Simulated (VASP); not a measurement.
# The crystal structure of CsSnI₃

CsSnI₃ in the cubic space group Pm3̄m; a = 6.050 Å. Cell and atoms were relaxed with LDA in VASP.

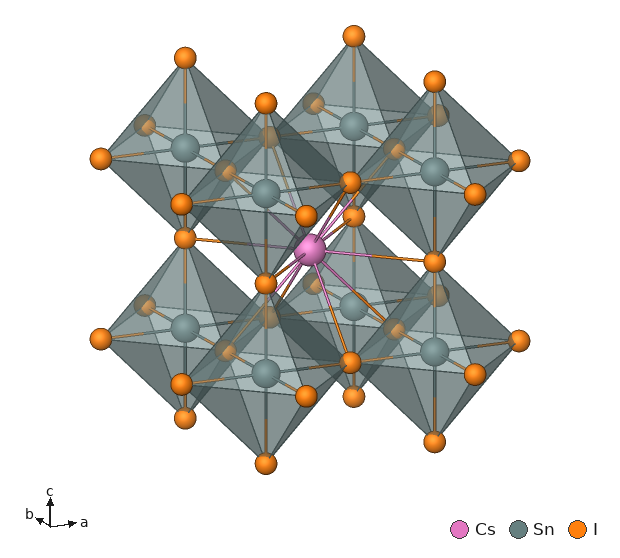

The Sn atoms sit inside the shaded polyhedra. The frame is the conventional cell. Atoms beyond the cell are drawn where they complete the neighbours of those inside.

Around each Cs lie twelve I, at the corners of a regular cuboctahedron, 4.28 Å away. Each Sn has six I neighbours, 3.03 Å away, at the corners of a regular octahedron. The CsI₁₂ cuboctahedra share faces and corners with one another. The SnI₆ octahedra share corners with one another. Each I is bound to four Cs and two Sn. The bonds link all atoms into one three-dimensional net.

With 1 formula unit in a cell of 221.5 Å³ the density is 4.74 g/cm³. The structure is taken as given: this run doesn't tell whether it is the form that the compound takes at room conditions.

Measured cost: 8.8 s on 8 MPI ranks of Intel Xeon 6975P-C (Granite Rapids), shared host (VASP, cell relaxation, LDA, CsSnI3, 5 atoms, k-mesh 4×4×4, cutoff 450 eV).
